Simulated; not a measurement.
# The crystal structure of GdAg

GdAg in the cubic space group Pm3̄m, with a = 3.612 Å. The picture shows the structure after relaxing cell and atoms with PBEsol.

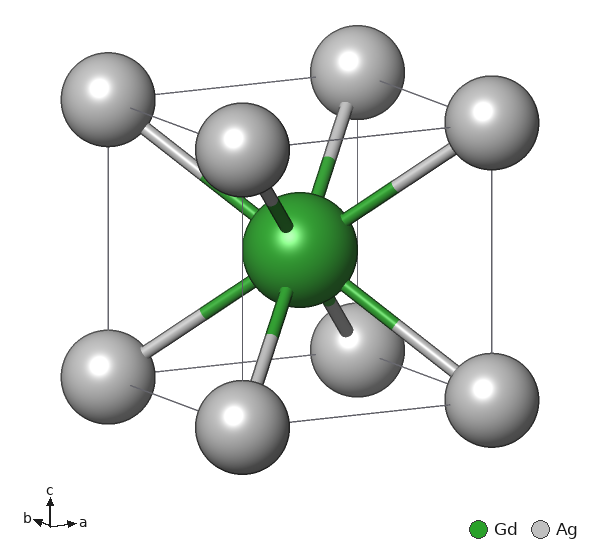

The picture shows more atoms than one cell owns: a corner is shared by eight cells, an edge by four and a face by two. That gives:

```
element        place  drawn  share of each  atoms
     Gd       inside      1              1      1
     Ag  at a corner      8            1/8      1
```

So the cell holds 1 Gd and 1 Ag, which is one formula unit of GdAg.

Its volume is 47.13 Å³ and the atoms in it weigh 265.12 u, so the density is 265.12 × 1.6605 / 47.13 = 9.34 g/cm³.

Run time: 12 s on 4 threads of Arm Neoverse V2, shared host (cell relaxation, PBEsol, spin-polarised, GdAg, 2 atoms, k-mesh 10×10×10, cutoff 420 eV).
